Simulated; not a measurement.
Run report: C2H4O, single-point calculation

C2H4O, computed with RHF-CCSD(T), frozen core/def2-TZVPPD.

The input adds 2 ghost centres (basis functions without nuclei or electrons, not drawn) at the places of a partner molecule, so the energy is that in the basis of the pair. The geometry: rigid move from PBE0-D4/def2-TZVP.

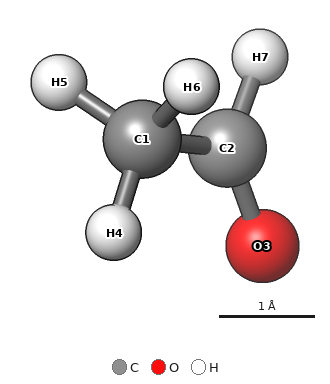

The input geometry (ball-and-stick view, seen at a tilt; atoms are numbered from 1 in the order of the input). Bond lengths as drawn: C–C 1.49 Å, C–H 1.09 to 1.11 Å and C–O 1.21 Å.

**The input**
```yaml
crystal:
  periodic: [false, false, false]
  atoms:
    - {symbol: C, position_ang: [-0.051780, -0.571319, 0.966668]}
    - {symbol: C, position_ang: [0.428557, 0.783927, 0.593686]}
    - {symbol: O, position_ang: [0.407645, 1.248130, -0.522289]}
    - {symbol: H, position_ang: [-0.442528, -1.112621, 0.106479]}
    - {symbol: H, position_ang: [-0.819986, -0.474357, 1.740632]}
    - {symbol: H, position_ang: [0.774827, -1.125099, 1.423763]}
    - {symbol: H, position_ang: [0.834616, 1.400952, 1.417972]}
basis:
  gaussian:
    orbitals: "def2-TZVPPD.json"
    ghost_atoms:
      - {symbol: F, position_ang: [-0.618160, -0.388828, -2.465098]}
      - {symbol: H, position_ang: [-0.244623, 0.274800, -1.902732]}
correlation: {method: ccsd_t}
```

Run on 4 threads of Intel Xeon, 31 GiB of memory available, shared host.

Run as:
```bash
dft run in.yaml --threads 4 --pin off --events-out ev --progress --plain --max-ram 9574MiB
```

**The program's output**
```
Functional definition: HF
  name "HF"
  cite "Fock, Z. Phys. 61, 126 (1930) doi:10.1007/BF01340294"
  parent pbe
  exchange = exact_x
  correlation = 0
1409 factors; integrals over basis functions are off by at most 8.5e-4 eV
mean field evaluation 1: about -4159.7732 eV, gradient 3.7e1 eV
mean field evaluation 2: about -4159.7743 eV, gradient 3.7e1 eV
mean field evaluation 4: about -4162.7657 eV, gradient 4.2e0 eV
mean field evaluation 8: about -4162.8350 eV, gradient 1.8e-1 eV
mean field evaluation 16: about -4162.8241 eV, gradient 1.5e0 eV
mean field -4162.83524884 eV, -152.9813737237 hartree, gradient 2.0e-6 eV, S^2 0.000000; 0 other end points of the search recorded, 0 dependent functions left out
3 core orbitals not correlated: weight in the atoms' cores, before any rotation towards them, 1.000 or more for the frozen orbitals, at most 0.000 for the correlated occupied ones
reference -4162.83524884 eV, -152.9813737237 hartree; 9, 9 occupied and 227, 227 virtual orbitals, 1409 factors
second order -15.47042946 eV of doubles, -0.00000000 eV of singles
cycle   1  -15.51147142 eV  change   -4.1e-2 eV  update   9.5e-2
cycle   2  -15.91658230 eV  change   -4.1e-1 eV  update   3.0e-2
cycle   3  -16.02890762 eV  change   -1.1e-1 eV  update   1.6e-2
cycle   4  -16.01935931 eV  change    9.5e-3 eV  update   4.1e-3
cycle   5  -16.01845942 eV  change    9.0e-4 eV  update   1.9e-3
cycle   6  -16.01932499 eV  change   -8.7e-4 eV  update   6.5e-4
cycle   7  -16.01915109 eV  change    1.7e-4 eV  update   2.3e-4
cycle   8  -16.01909808 eV  change    5.3e-5 eV  update   8.1e-5
cycle   9  -16.01912640 eV  change   -2.8e-5 eV  update   3.2e-5
cycle  10  -16.01913578 eV  change   -9.4e-6 eV  update   9.6e-6
```

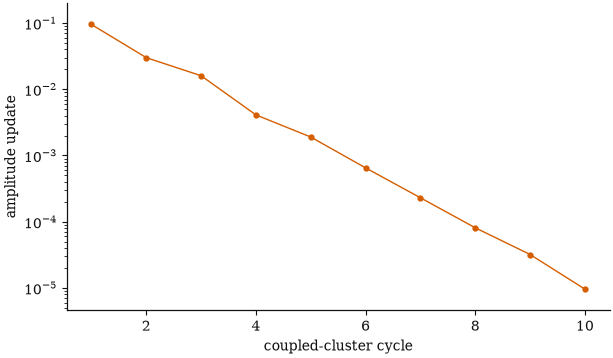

Convergence of the coupled-cluster equations: amplitude update against the coupled-cluster cycle. The residual falls at every step.

```
perturbative correction -0.66007238 eV, -0.0242572126 hartree
Total energy: -4179.51445700 eV, -153.5943233182 hartree
```

**Key numbers**

```csv
quantity,value
outcome,converged
total energy,−4179.5145 eV
mean-field energy,−4162.8352 eV
CCSD correlation,−16.0191 eV
(T) correction,−0.6601 eV
T1 diagnostic,0.015
SCF solution under orbital rotations,stable
wall time,17 s (CPU time 64 s)
peak memory,5 GiB
```
